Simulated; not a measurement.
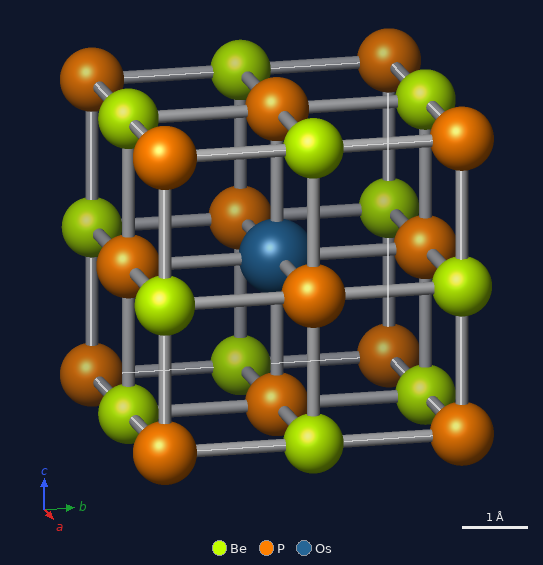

Crystal structure, ball-and-stick style, seen slightly off an axis. The frame is the conventional unit cell; atoms at its boundary are shown with their periodic copies. Cell: a = 4.75 Å, b = 4.75 Å, c = 4.75 Å, α = 90.00°, β = 90.00°, γ = 90.00°.

Provenance: a structure type filled with these elements by a generator (whether the compound takes this form wasn't checked). Earlier steps of the study may have refined or changed the cell and positions. A calculation with the program used it as input.

Notes on the structure:

Its composition is Be$_{3}$P$_{4}$Os. It belongs to space group Pm-3m (No. 221) and has a primitive cubic lattice. Cell content 3 Be, 4 P, 1 Os; Z = 1. Each Be atom has six P in an octahedral arrangement at about 2.4 Å around it. Os is coordinated by six P in an octahedral arrangement at about 2.4 Å. P takes two kinds of site: 1a with six Be in an octahedral arrangement at about 2.4 Å; 3c with four Be and two Os in an octahedral arrangement (about 2.4 Å to Be, 2.4 Å to Os). The bonds build a three-dimensional framework.

Method used: unnamed code, DFT PBE, scalar-relativistic, plane waves, PAW. It ran with plane-wave cutoff 420 eV, an 8×8×8 k-point grid, Gaussian smearing of 0.1 eV, no spin polarisation.

Is the electronic structure metallic or gapped?

A metal: bands cross the Fermi level.

State the Bader charges by element.

Be +1.47 e; P -1.56 to -1.04 e; Os +0.27 e.

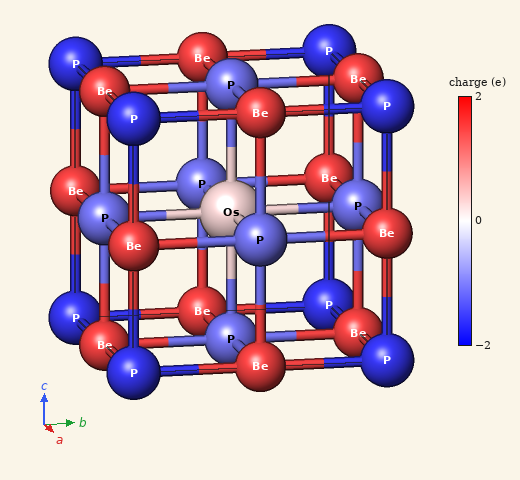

The atoms coloured by those charges. The run's cell of 8 atoms is drawn.

Does the calculation find this structure at rest?

Yes. All forces vanish to within 0.01 eV/Å. The pressure is 0.0 GPa, close to zero.

The PBE single point behind this (8 atoms in its input) took 80 s of wall time on one thread of Arm Neoverse V2, with a peak memory of 0.47 GiB. Launch command: `dft run input.yaml --threads 1 --pin off --max-ram 2048MiB --backend cpu --events-out ev --progress --plain --runs-dir out`. The host was shared with other jobs. The program was a development build.
